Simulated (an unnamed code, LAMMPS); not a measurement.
**Forces and charges in liquid 52SiO2-48Li2O (mol %) at 2790 K (69 atoms)**

Wanted: forces, charges and levels of liquid 52SiO2-48Li2O (mol %) at 2790 K (69 atoms).

Method: Kohn-Sham DFT, PBE, PAW (set soft_2), plane waves, in the unnamed code.

## (1) Starting point

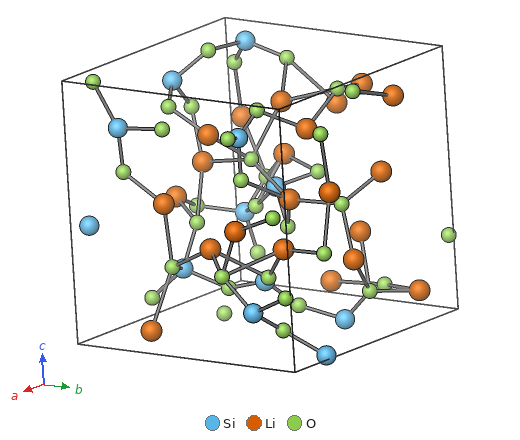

The cell as given, slightly off an axis (silicon blue, lithium orange, oxygen green). Bonds to atoms that aren't drawn are left out. Some periodic images of atoms are drawn too.

The cell holds 69 atoms: 12 Si, 22 Li and 35 O. Cell: a = 9.078 Å, b = 9.078 Å, c = 9.078 Å, α = 90.0°, β = 90.0°, γ = 90.0°. 69 atoms (12 Si, 22 Li, 35 O) placed at random at 2.33 g/cm³, melted at 4000 K for 10 ps at fixed volume with the Morse and Coulomb pair potential with partial charges (Pedone, Malavasi, Menziani, Cormack and Segre, J. Phys. Chem. B 110, 11780 (2006)). Snapshot at the end of a hold of 10 ps at 2790 K and fixed volume.

What the set-up can't give: The network of bonds at the start is that of the classical potential that made the cell, and needn't be the one that DFT or experiment would give. Only the Γ point is sampled, in a cell whose shortest periodic width is 9 Å.

## (2) Making the structure

A classical potential supplies the starting structure, since it reaches far longer times than DFT.

This step: classical MD, Morse and Coulomb pair potential with partial charges (Pedone, Malavasi, Menziani, Cormack and Segre, J. Phys. Chem. B 110, 11780 (2006)) (LAMMPS 22 Jul 2025 - Update 4).

in.lmp

```
# melt-quench of Si12Li22O35
units metal
atom_style charge
boundary p p p
region box block 0 9.0778 0 9.0778 0 9.0778
create_box 3 box
mass 1 28.0850   # Si
mass 2 6.9400   # Li
mass 3 15.9990   # O
create_atoms 1 random 12 207309 NULL overlap 1.5 maxtry 2000
create_atoms 2 random 22 207316 NULL overlap 1.5 maxtry 2000
create_atoms 3 random 35 207323 NULL overlap 1.5 maxtry 2000
pair_style hybrid/overlay pedone 5.5 coul/long 8.0
pair_coeff * * coul/long
pair_coeff 1 3 pedone 0.340554 2.006700 2.100000 1   # Si-O
pair_coeff 2 3 pedone 0.001114 3.429506 2.681360 1   # Li-O
pair_coeff 3 3 pedone 0.042395 1.379316 3.618701 22   # O-O
set type 1 charge 2.4
set type 2 charge 0.6
set type 3 charge -1.2
kspace_style pppm 1.0e-4
neigh_modify delay 0 every 1 check yes
thermo_style custom step time temp pe press density
thermo_modify norm yes
timestep 0.002
thermo 100
min_style cg
minimize 1e-4 1e-4 200 2000
reset_timestep 0
velocity all create 4000 207310 mom yes dist gaussian
fix lim all nve/limit 0.05
fix lan all langevin 4000 4000 0.2 207311 zero yes
thermo 500
run 1000 post no
# [... 10 lines left out ...]
compute msd all msd com yes
thermo 1250
fix md all nvt temp 2790 2790 0.2
run 5000 post no
print "== T2790: mean square displacement over the hold $(c_msd[4]:%.2f) A^2"
unfix md
uncompute msd
write_dump all custom T2790.dump id type xs ys zs modify sort id
```

Launch:

```bash
lmp -in in.lmp -log none -nocite
```

Numbers of over 12 decimals in the logs are rounded to 6 here.

The program printed:

```text
LAMMPS (22 Jul 2025 - Update 4)
Created orthogonal box = (0 0 0) to (9.0778 9.0778 9.0778)
Created 12 atoms
Created 22 atoms
Created 35 atoms
PPPM initialization ...
  G vector (1/distance) = 0.37260805
  grid = 9 9 9
  estimated relative force accuracy = 7.7414214e-05
   Step          Time           Temp          PotEng         Press         Density
         0   0              0             -1.9612051      717420.82      2.3300109
        61   0.122          0             -11.118581      13760.963      2.3300109
Minimization stats:
  Stopping criterion = energy tolerance
[... 18 lines left out ...]
   Step          Time           Temp          PotEng         Press         Density
[... 5 lines left out ...]
   Step          Time           Temp          PotEng         Press         Density
[... 2 lines left out ...]
     12500   25             2581.6875     -10.843595      83552.491      2.3300109
     13750   27.5           2560.7287     -10.847696      90724.625      2.3300109
     15000   30             2778.1922     -10.90071       55163.572      2.3300109
     16000   32             2871.5651     -10.716072      137490.61      2.3300109
== T2790: mean square displacement over the hold 65.52 A^2
```

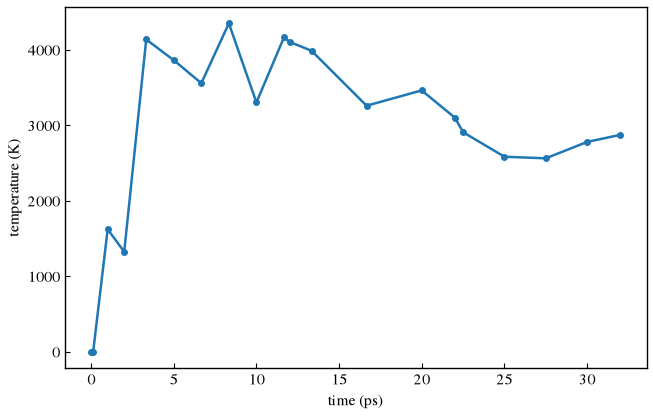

Temperature against time.

## (3) Plane-wave single point

One self-consistent run at the given positions yields energy and forces.

input.yaml

```yaml
crystal:
  lattice:
    - [9.0778, 0.0, 0.0]
    - [0.0, 9.0778, 0.0]
    - [0.0, 0.0, 9.0778]
  atoms:
    - { symbol: Si, position: [0.92951, 0.03183, 0.43658] }
    - { symbol: Si, position: [0.19393, 0.2382, 0.98455] }
    - { symbol: Si, position: [0.66044, 0.2477, 0.23198] }
    - { symbol: Si, position: [0.86687, 0.14372, 0.80464] }
    - { symbol: Si, position: [0.7541, 0.61144, 0.78974] }
    - { symbol: Si, position: [0.49358, 0.12004, 0.89266] }
    - { symbol: Si, position: [0.18076, 0.17714, 0.32399] }
    - { symbol: Si, position: [0.38523, 0.77048, 0.02909] }
    - { symbol: Si, position: [0.96356, 0.79465, 0.19386] }
    - { symbol: Si, position: [0.76984, 0.97259, 0.00633] }
    - { symbol: Si, position: [0.34817, 0.45842, 0.4906] }
    - { symbol: Si, position: [0.55847, 0.5447, 0.19124] }
    - { symbol: Li, position: [0.34497, 0.50535, 0.81917] }
    - { symbol: Li, position: [0.2337, 0.93961, 0.8611] }
    - { symbol: Li, position: [0.31758, 0.92789, 0.5911] }
    - { symbol: Li, position: [0.43168, 0.19076, 0.57629] }
    - { symbol: Li, position: [0.98063, 0.74695, 0.50274] }
    - { symbol: Li, position: [0.46636, 0.08415, 0.44119] }
    - { symbol: Li, position: [0.82739, 0.30497, 0.52361] }
    - { symbol: Li, position: [0.75197, 0.78949, 0.38503] }
    - { symbol: Li, position: [0.08995, 0.68667, 0.84405] }
    - { symbol: Li, position: [0.91941, 0.28309, 0.06138] }
    - { symbol: Li, position: [0.05544, 0.5369, 0.74763] }
    - { symbol: Li, position: [0.51349, 0.92757, 0.30405] }
    - { symbol: Li, position: [0.47986, 0.71913, 0.77067] }
    - { symbol: Li, position: [0.27721, 0.78237, 0.33783] }
    - { symbol: Li, position: [0.70696, 0.98444, 0.61227] }
    - { symbol: Li, position: [0.14283, 0.34667, 0.55426] }
    - { symbol: Li, position: [0.11778, 0.50995, 0.08253] }
    - { symbol: Li, position: [0.21177, 0.99033, 0.12093] }
    - { symbol: Li, position: [0.50941, 0.64281, 0.50081] }
    - { symbol: Li, position: [0.06506, 0.10167, 0.65039] }
    - { symbol: Li, position: [0.60022, 0.35368, 0.73687] }
    - { symbol: Li, position: [0.8464, 0.523, 0.38016] }
    - { symbol: O, position: [0.28901, 0.72596, 0.87795] }
    - { symbol: O, position: [0.05698, 0.19132, 0.42983] }
    - { symbol: O, position: [0.12248, 0.12554, 0.87378] }
    - { symbol: O, position: [0.36075, 0.87494, 0.14183] }
    - { symbol: O, position: [0.37666, 0.11153, 0.76442] }
    - { symbol: O, position: [0.96959, 0.66513, 0.3201] }
    - { symbol: O, position: [0.41181, 0.55151, 0.36457] }
    - { symbol: O, position: [0.28574, 0.31051, 0.38643] }
    - { symbol: O, position: [0.47547, 0.94044, 0.93571] }
    - { symbol: O, position: [0.56596, 0.25133, 0.38482] }
    - { symbol: O, position: [0.44113, 0.60385, 0.07776] }
    - { symbol: O, position: [0.68246, 0.65754, 0.24682] }
    - { symbol: O, position: [0.77439, 0.99382, 0.39633] }
    - { symbol: O, position: [0.99802, 0.97572, 0.27807] }
    - { symbol: O, position: [0.89417, 0.6718, 0.82584] }
    - { symbol: O, position: [0.98638, 0.92981, 0.57503] }
    - { symbol: O, position: [0.84297, 0.13819, 0.63116] }
    - { symbol: O, position: [0.21159, 0.55181, 0.52523] }
    - { symbol: O, position: [0.91205, 0.07632, 0.98413] }
    - { symbol: O, position: [0.83622, 0.83052, 0.10173] }
    - { symbol: O, position: [0.81825, 0.31981, 0.28312] }
    - { symbol: O, position: [0.62238, 0.6044, 0.86264] }
    - { symbol: O, position: [0.74996, 0.99143, 0.84449] }
    - { symbol: O, position: [0.86203, 0.34479, 0.8199] }
    - { symbol: O, position: [0.62821, 0.19943, 0.8341] }
    - { symbol: O, position: [0.1424, 0.19547, 0.16224] }
    - { symbol: O, position: [0.589, 0.39786, 0.15674] }
    - { symbol: O, position: [0.41079, 0.23168, 0.99953] }
    - { symbol: O, position: [0.15343, 0.39468, 0.92689] }
    - { symbol: O, position: [0.13018, 0.76654, 0.09954] }
    - { symbol: O, position: [0.44075, 0.42369, 0.61328] }
    - { symbol: O, position: [0.26972, 0.02505, 0.35325] }
    - { symbol: O, position: [0.72071, 0.58739, 0.61879] }
    - { symbol: O, position: [0.49091, 0.86949, 0.50358] }
    - { symbol: O, position: [0.69628, 0.12295, 0.11618] }
kpoints:
  mp_grid: { grid: [1, 1, 1] }
hamiltonian:
  xc: pbe
scf:
  occupations: { method: fixed }
output:
  forces: true
  stress: true
  populations: true
  dos:
    method: { smearing: { sigma: 0.08 } }
    de: 0.1
    projected: { site_lists: { Li: [Li], O: [O], Si: [Si] } }
  eigenvalues: true
  write_density: true
  write_potential: true
  volumetric_format: npy
```

Launch:

```bash
dft run input.yaml --threads 8 --pin off --max-ram 15872MiB --backend cpu --events-out ev --progress --plain --runs-dir out
```

The program printed:

```text
Engine: dft, aarch64-unknown-linux-gnu
Pseudopotentials: kind: paw
Pseudopotential: Si, paw, valence charge 4, recommended cutoff 420 eV (normal), Si.paw
Pseudopotential: Li, paw, valence charge 3, recommended cutoff 420 eV (normal), Li.paw
Pseudopotential: O, paw, valence charge 6, recommended cutoff 420 eV (normal), O.paw
[... 5 lines on functional and potentials left out ...]
Crystal: 69 atoms, lattice volume = 748.069 Å³
Basis set: ecut = 420 eV, 14771 PW (Γ), exchange–correlation on 128×128×128 points (8 copies of the dense FFT grid, shifted against one another)
Bands: 231, of which v1, the nominal top of the filled ones, is band 162 counted from 1 (161 counted from 0)
Symmetry: 1 space group operations
Space group: P1 (ITA 1), of the structure as read, at distance tolerance 9.1e-5 Å
k-points: 1
[... 7 lines on functional and potentials left out ...]
Initial density: superposition of atomic densities (neutral atoms: chi_scale 0, normalization atom), corrected by the library's trained network
Initial wavefunctions: pseudopotential atomic-orbital guess
Functional: x = pbe(κ = 0.804, μ = 0.219515), c = pbe(β = 0.066725)
SCF iter   1: F=—  HF=-32029.089672 eV  |F-HF|=—  |Δ(HF+E_count)|=         —  Δρ=4.28e-3  dr2=1.66e-1  ethr=1.77e-3  ⟨swp⟩=5.0  Hψ=821  notcnv=0  defer=64
preconditioner: auto → Resta (q_TF=auto, 2.373 Å⁻¹)  ε∞=3.3  [insulator: Δε(μ)=2.211 eV  Ē_g=14.870 eV  n_scr=170 (ndim 8)  ℏωp=22.7 eV  f_vac=0.078  ε∞_Penn≈3.3]
SCF iter   2: F=—  HF=-32029.059500 eV  |F-HF|=—  |Δ(HF+E_count)|=   3.02e-2  Δρ=2.38e-3  dr2=4.07e-2  ethr=5.12e-5  ⟨swp⟩=2.0  Hψ=329  notcnv=0  defer=67
SCF iter   3: F=—  HF=-32029.055784 eV  |F-HF|=—  |Δ(HF+E_count)|=   3.72e-3  Δρ=1.01e-3  dr2=1.23e-2  ethr=1.26e-5  ⟨swp⟩=2.0  Hψ=279  notcnv=0  defer=67
SCF iter   4: F=—  HF=-32029.054989 eV  |F-HF|=—  |Δ(HF+E_count)|=   7.94e-4  Δρ=3.87e-4  dr2=1.17e-3  ethr=3.79e-6  ⟨swp⟩=2.0  Hψ=279  notcnv=0  defer=67
SCF iter   5: F=—  HF=-32029.055106 eV  |F-HF|=—  |Δ(HF+E_count)|=   1.16e-4  Δρ=2.81e-4  dr2=5.84e-4  ethr=3.60e-7  ⟨swp⟩=2.0  Hψ=283  notcnv=0  defer=67
SCF iter   6: F=—  HF=-32029.055084 eV  |F-HF|=—  |Δ(HF+E_count)|=   2.14e-5  Δρ=7.63e-5  dr2=4.66e-5  ethr=1.80e-7  ⟨swp⟩=2.0  Hψ=274  notcnv=0  defer=65
SCF iter   7: F=—  HF=-32029.056052 eV  |F-HF|=—  |Δ(HF+E_count)|=   9.68e-4  Δρ=3.97e-5  dr2=1.22e-5  ethr=1.44e-8  ⟨swp⟩=2.0  Hψ=391  notcnv=0  defer=64
SCF iter   8: F=—  HF=-32029.056057 eV  |F-HF|=—  |Δ(HF+E_count)|=   4.97e-6  Δρ=1.48e-5  dr2=2.00e-6  ethr=3.77e-9  ⟨swp⟩=2.0  Hψ=287  notcnv=0  defer=64
SCF iter   9: F=—  HF=-32029.056059 eV  |F-HF|=—  |Δ(HF+E_count)|=   1.75e-6  Δρ=9.43e-6  dr2=6.52e-7  ethr=6.16e-10  ⟨swp⟩=2.0  Hψ=304  notcnv=0  defer=64
SCF iter  10: F=-32029.056059 eV  HF=-32029.056059 eV  |F-HF|=5.09e-8  |Δ(HF+E_count)|=   1.62e-7  Δρ=2.91e-6  dr2=7.14e-8  ethr=3.09e-11  ⟨swp⟩=18.0  Hψ=2198  notcnv=0
SCF 1 converged in 10 iterations: F = -32029.056059 eV  dr2 = 7.14e-8
  greatest PAW one-centre occupation: 1.000 electrons in one spin orbital (limit 2), on the Li atom at site 16 (counted from 0), in its partial waves of l = 0
SCF converged after 10 iterations
Free energy (F): -32029.056059 eV
Harris-Foulkes:  -32029.056059 eV  (|F-HF|=5.09e-8)
Internal energy: -32029.056059 eV  (E = F + TS)
E sigma→0 (E₀):  -32029.056059 eV
Fermi energy:    4.357793 eV
--- Per-component energies (eV) ---
  E_band       = -2649.980707
  E_kinetic    = 7308.866764
  E_local      = -19947.298783  (includes V_loc(G=0)·N_el)
  E_nonlocal   = 1268.705805
  E_hartree    = 7272.533269
  E_xc         = -3535.804150
  E_vxc        = -4232.599713  (∫ρ·V_xc dr)
  E_paw        = -12178.162688  (= ΣΔE_a)
  E_vpaw       = -1592.808017  (= ΣTr[D̂ρ^β])
  E_aug_tail   = 0.088511  (compensation charges beyond the density's cutoff)
  E_ewald      = -12217.984788
  E_smearing   = -0.000000  (= −TS)
  E_closure    = 0.000000  (closes the sum)
  Σ components = -32029.056059   (vs F -32029.056059, Δ=0.00e0)
--- Forces (eV/Å), atoms counted from 1 ---
  atom   1  Si     4.04201516     0.24569054     0.07936640
  atom   2  Si     4.65755446    -1.34811543     0.04517143
  atom   3  Si     0.92582284     2.42142355     3.35344630
  atom   4  Si    -3.73200706     3.69044428     5.06942698
  atom   5  Si     4.63949867    -3.65419381   -10.26483255
  atom   6  Si    -2.29928174    -2.71835663     0.24651400
  atom   7  Si     7.41795818    -2.16642521     0.89558646
  atom   8  Si     1.34129637    -5.57365372    -7.51841832
  atom   9  Si    10.27131648    -0.02220271     4.01005031
  atom  10  Si     1.27001686     1.60618936     7.06019454
  atom  11  Si    -3.94155088    -1.38152820    -9.46656814
  atom  12  Si    -1.79630331    11.23920817     5.75188431
  atom  13  Li     0.25792795    -0.63941878     0.64894979
  atom  14  Li     0.45594079     0.79677645    -0.15594150
[...]
atom  68  O     -0.20393470    -0.13866955     0.46577570
  atom  69  O     -1.39212377    -3.58321752    -1.23912907
  max |Σ_I F_I| component: 1.03e-4 eV/Å
--- Stress (GPa, compression-positive) ---
       21.187237       0.302863      -2.321842
        0.302858       8.241436       3.191857
       -2.321841       3.191853      14.082525
  P = ⅓ Tr σ = 14.5037 GPa (145.037 kbar)
--- Band table (eV) ---
  k-point 0: bands = ["-43.4985", "-42.2801", "-42.2070", "-42.0993", [... 215 levels ...], "14.1725", "14.2092", "14.2410", "14.3186", "14.3968", "14.4919", "14.5802", "14.7000", "14.7246", "14.8280", "14.8926", "14.9973"]
--- Löwdin populations: 69 sites ---
  site symbol       q [e]
     0     Si      2.4559
     1     Si      2.4585
     2     Si      2.3697
[...]
68      O      6.7661
  spilling = 0.013221 (of n_electrons = 324.000000)
```

Elapsed: 4 s, on 8 threads of Arm Neoverse V2, shared host; peak memory 0.87 GiB.

The column dr2 measures how far the density is from self-consistency, as an energy; F and HF (Harris–Foulkes) agree once it is small.

The run gave:

```yaml
free_energy: -32029.0561 eV
free_energy_per_atom: -464.1892 eV/atom
scf_cycles: 10
pressure: 14.5 GPa
r_m_s_force_component: 3.416 eV/Å
longest_force: 16.09 eV/Å
fermi_energy: 4.358 eV
spacing_of_highest_filled_and_lowest_empty_level: 2.085 eV
spilling_of_the_projection: 0.01322
```

Length of the force by element:

| element | coordination | atoms | mean length of the force (eV/Å) | spread | least | most |
| --- | --- | --- | --- | --- | --- | --- |
| Li | all | 22 | 1.56 | 0.922 | 0.574 | 3.94 |
| O | all | 35 | 5.28 | 3.81 | 0.527 | 16.1 |
| Si | all | 12 | 7.88 | 3.09 | 3.57 | 12.8 |

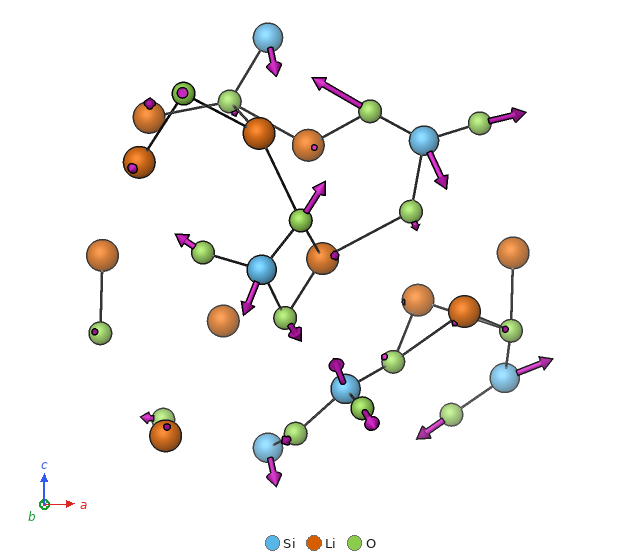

Forces as arrows; the longest in the cell is 16.1 eV/Å. Drawn is a slice 4 Å thick, seen along the normal of the ac plane. Bonds to atoms that aren't drawn are left out.

Löwdin charges by element (they lack the spilled electrons, 0.062 e an atom on average):

| element | coordination | atoms | mean charge (e) | spread | least | most |
| --- | --- | --- | --- | --- | --- | --- |
| Li | all | 22 | 0.773 | 0.0188 | 0.739 | 0.814 |
| O | all | 35 | -0.914 | 0.101 | -1.24 | -0.745 |
| Si | all | 12 | 1.61 | 0.0734 | 1.49 | 1.73 |

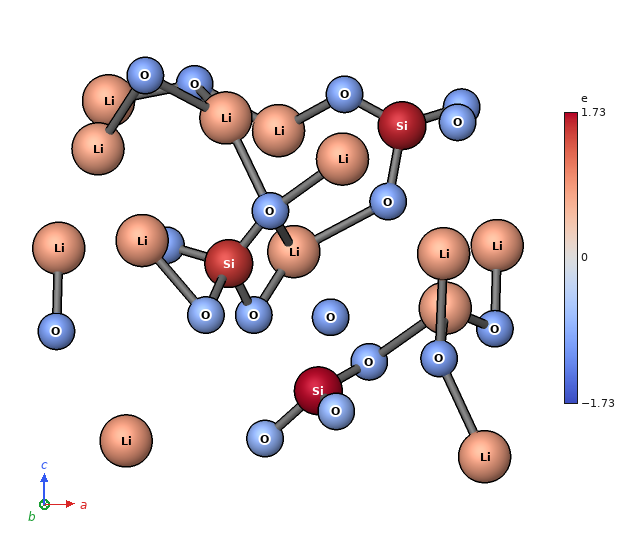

Atoms coloured by Löwdin charge. Drawn is a slice 5 Å thick, seen along the normal of the ac plane. Bonds to atoms that aren't drawn are left out.

Density of states as counts of states in windows of 1 eV (from the Fermi level), total and the larger projections:

| from (eV) | to (eV) | total | O p | Si p | Li s | O s |
| --- | --- | --- | --- | --- | --- | --- |
| -18 | -17 | 17.4 | 0.3 | 2.4 | 0.3 | 14.0 |
| -17 | -16 | 9.6 | 0.1 | 1.1 | 0.2 | 8.0 |
| -16 | -15 | 3.1 | 0.0 | 0.1 | 0.2 | 2.7 |
| -15 | -11 | 0.0 | 0.0 | 0.0 | 0.0 | 0.0 |
| -11 | -10 | 0.7 | 0.5 | 0.1 | 0.0 | 0.0 |
| -10 | -9 | 5.2 | 3.5 | 0.4 | 0.0 | 0.3 |
| -9 | -8 | 5.5 | 3.8 | 0.6 | 0.0 | 0.3 |
| -8 | -7 | 6.5 | 4.5 | 0.7 | 0.1 | 0.4 |
| -7 | -6 | 14.0 | 10.6 | 1.8 | 0.3 | 0.7 |
| -6 | -5 | 24.0 | 19.0 | 2.6 | 0.5 | 1.2 |
| -5 | -4 | 33.0 | 27.6 | 2.5 | 0.8 | 1.2 |
| -4 | -3 | 33.9 | 30.4 | 1.1 | 0.8 | 0.6 |
| -3 | -2 | 31.2 | 28.7 | 0.7 | 0.6 | 0.4 |
| -2 | -1 | 30.1 | 28.0 | 0.5 | 0.6 | 0.3 |
| -1 | 0 | 24.7 | 23.5 | 0.3 | 0.3 | 0.2 |
| 0 | 1 | 1.1 | 1.1 | 0.0 | 0.0 | 0.0 |
| 1 | 2 | 0.1 | 0.0 | 0.0 | 0.1 | 0.0 |
| 2 | 3 | 2.3 | 0.3 | 0.1 | 1.2 | 0.4 |
| 3 | 4 | 7.8 | 1.3 | 1.2 | 2.7 | 0.5 |
| 4 | 5 | 9.8 | 1.2 | 1.1 | 3.7 | 0.7 |

The curve was stored every 0.100 eV, coarse against its broadening of 0.08 eV, so these counts are rough.

With fixed occupations the program's Fermi level is the highest filled level; weight inside the gap is the broadening of levels at its edges.

Between -26 and -18 eV lie 40 more states.

The stored curve holds about 280 of the 324 electrons; the rest, give or take the few that broadening carries across the Fermi level, lie in deeper levels below its range.

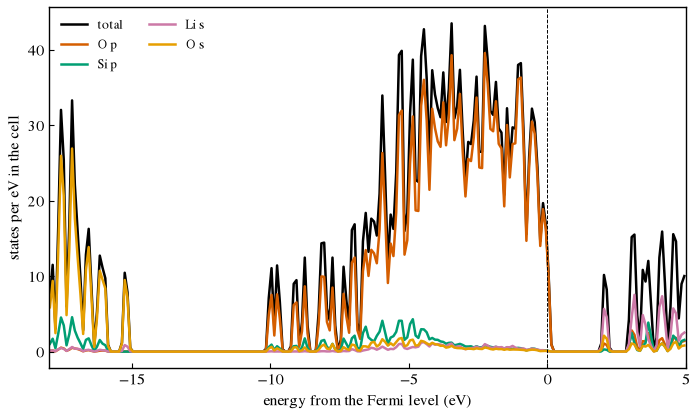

Total and projected density of states, with the broadening of the input.

The levels nearest the highest filled one (over half full), pooled over k-points and spins:

| level less the highest filled one (eV) | occupation |
| --- | --- |
| -0.470 | 2 |
| -0.413 | 2 |
| -0.365 | 2 |
| -0.212 | 2 |
| -0.118 | 2 |
| 0 | 2 |
| 2.08 | 0 |
| 3.04 | 0 |
| 3.15 | 0 |
| 3.48 | 0 |
| 3.67 | 0 |
| 4.07 | 0 |

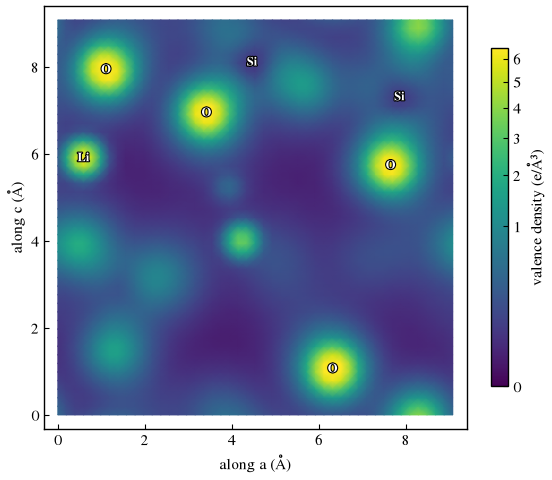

Valence density in the ac plane at fractional y = 0.123, with atoms of Si and Li and O within 0.2 Å of it. It is the smooth field of the valence electrons, not physical close to the nuclei. The colour scale is stretched toward low values.

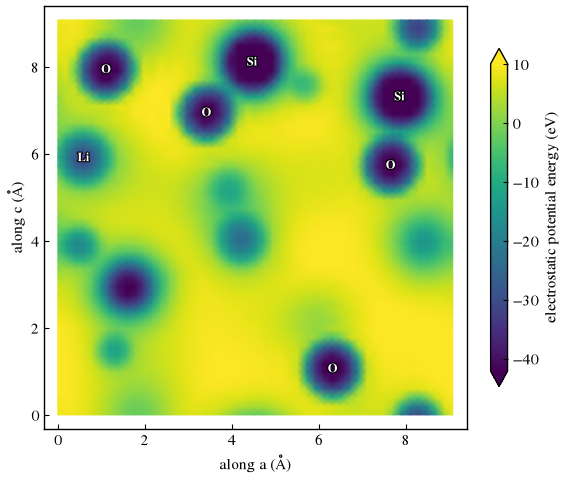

Electrostatic potential energy in the ac plane at fractional y = 0.123, with atoms of Si and Li and O within 0.2 Å of it. With pseudopotentials it is smooth inside the atoms' cores, unlike the true potential.

Mean Löwdin charges: Li +0.77, O -0.91, Si +1.61 e (they miss 1.3 % of the electrons, so they add up to more than the cell's charge). The largest share in the top eV of filled states is O p (97 % of the projected weight), and in the lowest eV of empty states Li s (46 % of the projected weight).

(Continued in part 2 of 2.)

[Logs are printed without paths, hosts, clocks, repeated set-up lines and the standing remarks that a program may print on its own settings, such as how far it seeks lower states.]

[Hosts, paths, dates, database ids (printed as entryN), source tags and the programs' standing remarks are cut or masked in the printed files.]
